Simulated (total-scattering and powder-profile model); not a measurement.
# From distances to a structure

The pair distribution function below belongs to Au. It was computed for X-rays, with data up to Q = 27 Å⁻¹. What is the structure, and how long is the edge of its cell?

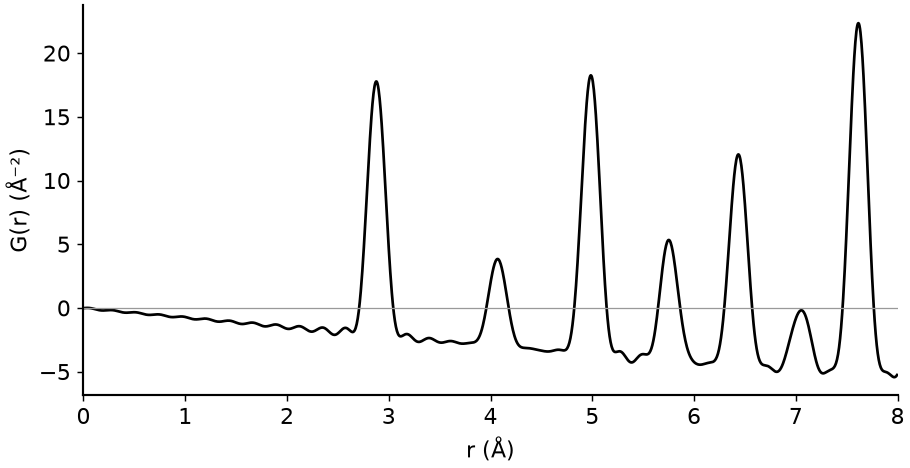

**Solution.** The first three peaks stand at 2.88 Å, 4.07 Å and 4.99 Å, in the ratio 1 : 1.41 : 1.73. That ratio, 1 : √2 : √3, fits a face-centred cubic metal, but a simple cubic one too. The density decides: with 0.0593 atoms/Å³ a face-centred cell of edge √2 r₁ holds 4.0 atoms, as it should, while a simple cubic one of edge r₁ would hold 1.4 in place of one. The edge is a = √2 r₁ = 4.07 Å; the structure of Au used for the curve has 4.070 Å.
